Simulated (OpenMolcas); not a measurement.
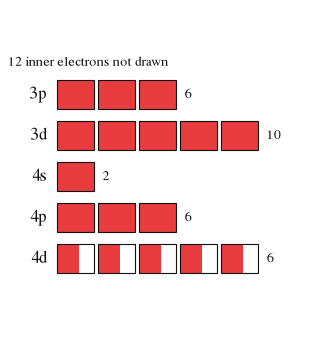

*The outer shells of the leading configuration of the lowest level: a box for each of the 2l + 1 orbitals, shaded by the share of the shell that is filled, with the electron count at the right.*

Multiconfigurational calculation, with input and output: Rh³⁺

System: Rh³⁺.
Method: state-averaged SS-CASPT2, IPEA shift 0.5, sigma1 shift 0.25 hartree, closed shells 4s 4p correlated, active space 6 electrons in the shell 4d, basis ANO-RCC-VDZ, DKH4 scalar Hamiltonian, spin-orbit coupling by RASSI with atomic mean-field integrals (OpenMolcas).

**Input**
```
&GATEWAY
Coord
1

Rh 0.0 0.0 0.0
Basis=ANO-RCC-VDZ
Group=XYZ
NoMove
AngMom=0.0 0.0 0.0
AMFI
&SEWARD
Relativistic=R04O02
&RASSCF
FileOrb=start.orb
Symmetry=1
Spin=5
nActEl=6 0 0
Inactive=9 9
Ras2=5 0
CIRoot=5 5 1
SDav=5
CIMx=300
Iter=120 100
PrWF=0.3
OrbListing=Nothing
MaxOrb=0
Atom
>>> COPY $Project.JobIph JOB001
&RASSCF
FileOrb=start.orb
Symmetry=1
Spin=3
nActEl=6 0 0
Inactive=9 9
Ras2=5 0
CIRoot=45 45 1
SDav=45
CIMx=300
Iter=120 100
PrWF=0.3
OrbListing=Nothing
MaxOrb=0
Atom
CIOnly
>>> COPY $Project.JobIph JOB002
&RASSCF
FileOrb=start.orb
Symmetry=1
Spin=1
nActEl=6 0 0
Inactive=9 9
Ras2=5 0
CIRoot=50 50 1
SDav=50
CIMx=300
Iter=120 100
PrWF=0.3
OrbListing=Nothing
MaxOrb=0
Atom
CIOnly
>>> COPY $Project.JobIph JOB003
&RASSI
NrOfJobIphs=3 5 30 13
1 2 3 4 5
1 2 3 4 5 6 7 8 9 10 11 12 13 14 15 16 17 18 19 20 21 22 23 24 25 26 27
28 29 30
1 2 3 4 5 6 7 8 9 10 11 12 13
IphNames
JOB001
JOB002
JOB003
EJob
SpinOrbit
DIPRint=1.0
SOCoupling=1000.0
Subsets=2
MEES
Property=10
'ANGMOM' 1 'ANGMOM' 2 'ANGMOM' 3 'MLTPL  1' 1 'MLTPL  1' 2 'MLTPL  1' 3
'AMFI' 1 'AMFI' 2 'AMFI' 3 'MLTPL  2' 6
SOProperty=3
'ANGMOM' 1 'ANGMOM' 2 'ANGMOM' 3
>>> COPY JOB001 $Project.JobIph
&CASPT2
Multistate=5 1 2 3 4 5
NoMult
Frozen=8 6
IPEA=0.5
Sig1=0.25
MaxIter=60
WThr=0.0 0.3 0.05
PrWF=0.5
NoMix
>>> COPY JOB002 $Project.JobIph
&CASPT2
Multistate=30 1 2 3 4 5 6 7 8 9 10 11 12 13 14 15 16 17 18 19 20 21 22
23 24 25 26 27 28 29 30
NoMult
Frozen=8 6
IPEA=0.5
Sig1=0.25
MaxIter=60
WThr=0.0 0.3 0.05
PrWF=0.5
NoMix
>>> COPY JOB003 $Project.JobIph
&CASPT2
Multistate=13 1 2 3 4 5 6 7 8 9 10 11 12 13
NoMult
Frozen=8 6
IPEA=0.5
Sig1=0.25
MaxIter=60
WThr=0.0 0.3 0.05
PrWF=0.5
NoMix
```

The file start.orb holds starting orbitals from an earlier step. A driver script formed the levels outside the program, from RASSI's spin-orbit matrix and the CASPT2 energies (for multi-state variants, the effective Hamiltonian), averaged over the components of each term or state. The log and the time are those of the CASPT2 step.

Hardware: 1 thread of Arm Neoverse V1, 24 GiB of memory available, shared host.

Launched with:
```bash
OMP_NUM_THREADS=1 MOLCAS_MEM=2252 MOLCAS_PROJECT=a pymolcas a.inp > a.log  # once for each step of the input, in one work folder
```

**The program's output (extracts)**
```
--- CASPT2 ---
Orbital specifications:
      -----------------------

      Symmetry species                           1   2
                                                ag  au
      Frozen orbitals                            8   6
      Inactive orbitals                          1   3
      Active orbitals                            5   0
      Secondary orbitals                         7   6
      Deleted orbitals                           0   0
      Number of basis functions                 21  15
Type of calculation                        SS-CASPT2
      Fock operator                              state-specific
      IPEA shift                                 0.50
      Real shift                                 0.00
      Imaginary shift                            0.00
      Sigma^1 regularizer                        0.25
      The input orbitals will be transformed to quasi-canonical
Reference energy:       -4779.3112987525
      E2 (Non-variational):      -0.0840517274
      Shift correction:          -0.0000054329
      E2 (Variational):          -0.0840571603
      Total energy:           -4779.3953559128
      Residual norm:              0.0000000812
      Reference weight:           0.98346
      Contributions to the CASPT2 correlation energy
      Active & Virtual Only:         -0.0181709179
      One Inactive Excited:          -0.0276397370
      Two Inactive Excited:          -0.0382410725
Reference energy:       -4779.3112987525
      E2 (Non-variational):      -0.0840453709
      Shift correction:          -0.0000047214
      E2 (Variational):          -0.0840500923
      Total energy:           -4779.3953488448
      Residual norm:              0.0000000801
      Reference weight:           0.98347
      Contributions to the CASPT2 correlation energy
      Active & Virtual Only:         -0.0181643261
      One Inactive Excited:          -0.0276399557
      Two Inactive Excited:          -0.0382410891
::    CASPT2 Root  1     Total energy:  -4779.39535591
::    CASPT2 Root  2     Total energy:  -4779.39534884
::    CASPT2 Root  3     Total energy:  -4779.39533192
::    CASPT2 Root  4     Total energy:  -4779.39534590
::    CASPT2 Root  5     Total energy:  -4779.39535867
--- CASPT2 ---
Orbital specifications:
      -----------------------

      Symmetry species                           1   2
                                                ag  au
      Frozen orbitals                            8   6
      Inactive orbitals                          1   3
      Active orbitals                            5   0
      Secondary orbitals                         7   6
      Deleted orbitals                           0   0
      Number of basis functions                 21  15
Type of calculation                        SS-CASPT2
      Fock operator                              state-specific
      IPEA shift                                 0.50
      Real shift                                 0.00
      Imaginary shift                            0.00
      Sigma^1 regularizer                        0.25
      The input orbitals will be transformed to quasi-canonical
Reference energy:       -4779.2244951830
      E2 (Non-variational):      -0.0793699477
      Shift correction:          -0.0000008801
      E2 (Variational):          -0.0793708278
      Total energy:           -4779.3038660108
      Residual norm:              0.0000000431
      Reference weight:           0.98481
      Contributions to the CASPT2 correlation energy
      Active & Virtual Only:         -0.0179406435
      One Inactive Excited:          -0.0276212213
      Two Inactive Excited:          -0.0338080829
Reference energy:       -4779.2244951830
      E2 (Non-variational):      -0.0796421429
      Shift correction:          -0.0000014744
      E2 (Variational):          -0.0796436173
      Total energy:           -4779.3041388003
      Residual norm:              0.0000000437
      Reference weight:           0.98465
      Contributions to the CASPT2 correlation energy
      Active & Virtual Only:         -0.0180488315
      One Inactive Excited:          -0.0276645806
      Two Inactive Excited:          -0.0339287308
::    CASPT2 Root  1     Total energy:  -4779.30386601
::    CASPT2 Root  2     Total energy:  -4779.30413880
::    CASPT2 Root  3     Total energy:  -4779.30381537
::    CASPT2 Root  4     Total energy:  -4779.30389702
::    CASPT2 Root  5     Total energy:  -4779.30395496
::    CASPT2 Root  6     Total energy:  -4779.30379408
::    CASPT2 Root  7     Total energy:  -4779.30393509
::    CASPT2 Root  8     Total energy:  -4779.30400235
::    CASPT2 Root  9     Total energy:  -4779.30409396
::    CASPT2 Root 10     Total energy:  -4779.30383534
::    CASPT2 Root 11     Total energy:  -4779.30392531
::    CASPT2 Root 12     Total energy:  -4779.31612875
::    CASPT2 Root 13     Total energy:  -4779.31609894
::    CASPT2 Root 14     Total energy:  -4779.31609855
::    CASPT2 Root 15     Total energy:  -4779.30441482
::    CASPT2 Root 16     Total energy:  -4779.30436642
::    CASPT2 Root 17     Total energy:  -4779.30453685
::    CASPT2 Root 18     Total energy:  -4779.30465360
::    CASPT2 Root 19     Total energy:  -4779.30456901
::    CASPT2 Root 20     Total energy:  -4779.30451364
::    CASPT2 Root 21     Total energy:  -4779.30447643
::    CASPT2 Root 22     Total energy:  -4779.28850645
::    CASPT2 Root 23     Total energy:  -4779.28846613
::    CASPT2 Root 24     Total energy:  -4779.28850250
::    CASPT2 Root 25     Total energy:  -4779.28852504
::    CASPT2 Root 26     Total energy:  -4779.28855761
::    CASPT2 Root 27     Total energy:  -4779.28848344
::    CASPT2 Root 28     Total energy:  -4779.28847725
::    CASPT2 Root 29     Total energy:  -4779.28851444
::    CASPT2 Root 30     Total energy:  -4779.28845975
--- CASPT2 ---
Orbital specifications:
      -----------------------

      Symmetry species                           1   2
                                                ag  au
      Frozen orbitals                            8   6
      Inactive orbitals                          1   3
      Active orbitals                            5   0
      Secondary orbitals                         7   6
      Deleted orbitals                           0   0
      Number of basis functions                 21  15
Type of calculation                        SS-CASPT2
      Fock operator                              state-specific
      IPEA shift                                 0.50
      Real shift                                 0.00
      Imaginary shift                            0.00
      Sigma^1 regularizer                        0.25
      The input orbitals will be transformed to quasi-canonical
Reference energy:       -4779.1810933983
      E2 (Non-variational):      -0.0773660756
      Shift correction:          -0.0000014729
      E2 (Variational):          -0.0773675485
      Total energy:           -4779.2584609467
      Residual norm:              0.0000000545
      Reference weight:           0.98510
      Contributions to the CASPT2 correlation energy
      Active & Virtual Only:         -0.0183237177
      One Inactive Excited:          -0.0271386654
      Two Inactive Excited:          -0.0319036925
Reference energy:       -4779.1810933983
      E2 (Non-variational):      -0.0772484524
      Shift correction:          -0.0000010519
      E2 (Variational):          -0.0772495043
      Total energy:           -4779.2583429026
      Residual norm:              0.0000000543
      Reference weight:           0.98513
      Contributions to the CASPT2 correlation energy
      Active & Virtual Only:         -0.0183202716
      One Inactive Excited:          -0.0271248796
      Two Inactive Excited:          -0.0318033012
::    CASPT2 Root  1     Total energy:  -4779.25846095
::    CASPT2 Root  2     Total energy:  -4779.25834290
::    CASPT2 Root  3     Total energy:  -4779.25862783
::    CASPT2 Root  4     Total energy:  -4779.25831141
::    CASPT2 Root  5     Total energy:  -4779.25853983
::    CASPT2 Root  6     Total energy:  -4779.25839211
::    CASPT2 Root  7     Total energy:  -4779.25856588
::    CASPT2 Root  8     Total energy:  -4779.25846098
::    CASPT2 Root  9     Total energy:  -4779.25844858
::    CASPT2 Root 10     Total energy:  -4779.25859433
::    CASPT2 Root 11     Total energy:  -4779.25835434
::    CASPT2 Root 12     Total energy:  -4779.25837577
::    CASPT2 Root 13     Total energy:  -4779.25833207
```

**Spin-orbit levels, grouped by J and assigned**

```csv
Configuration,Level,E (cm⁻¹),LS purity (%),Landé g
4d⁶,⁵D₄,0,98,1.497
4d⁶,⁵D₃,"1,733",99,1.498
4d⁶,⁵D₂,"2,679",98,1.500
4d⁶,⁵D₁,"3,259",97,1.501
4d⁶,⁵D₀,"3,535",97,–
4d⁶,³P₂,"17,330",98,1.501
4d⁶,³F₄,"20,720",68,1.163
4d⁶,³H₆,"20,880",97,1.163
4d⁶,³H₅,"21,110",77,1.071
4d⁶,³F₃,"21,510",89,1.051
4d⁶,³P₁,"21,920",97,1.501
4d⁶,³F₂,"22,430",100,0.667
4d⁶,³H₄,"22,490",76,0.900
4d⁶,³P₀,"24,220",97,–
```

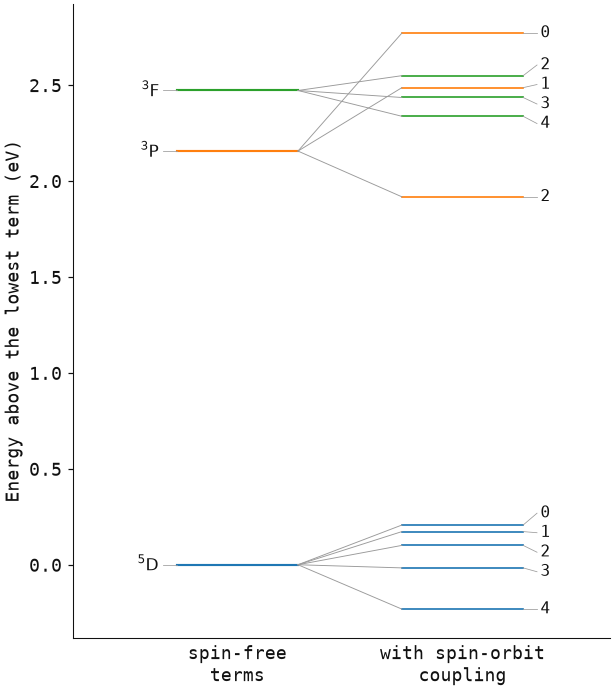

*Terms of Rh³⁺ (rhodium, Z = 45) without and with spin-orbit coupling; numbers at the right are J.*

⁵D (at 0) splits over 0.438 eV into J = 4, 3, 2, 1, 0 from the bottom up (inverted); ³P (at 2.16 eV) splits over 0.854 eV into J = 2, 1, 0 from the bottom up (inverted); ³F (at 2.47 eV) splits over 0.212 eV into J = 4, 3, 2 from the bottom up (inverted). The ground level lies 0.231 eV below the lowest term.

**Results in brief**

| quantity | value |
| --- | --- |
| outcome | converged |
| lowest level | 4d⁶ ⁵D₄ |
| first excited level | 4d⁶ ⁵D₃, 1,733 cm⁻¹ |
| energy of the lowest spin-free term | −4779.39535 hartree |
| energy of the lowest spin-orbit level | −4779.40385 hartree |
| CASPT2 correlation energy | −0.0840 hartree |
| largest spread among components of a term | 75.7 cm⁻¹ |
| lowest reference weight | 0.979 |
| wall time | 3.5 s |

**Remarks**

The components of ³H, which symmetry makes degenerate, are split by 76 cm⁻¹ in CASPT2, and those of 2 more by over 50 cm⁻¹. This is an artefact; the levels of such states rest on averages and are uncertain by about as much. Limits: small basis contracted for the neutral atom, rough for a high charge; levels of higher terms that fall inside the range are not drawn; some levels are strong mixtures of terms (leading term under 70 %); spin-free states above about 30,000 cm⁻¹ are left out of the spin-orbit step.
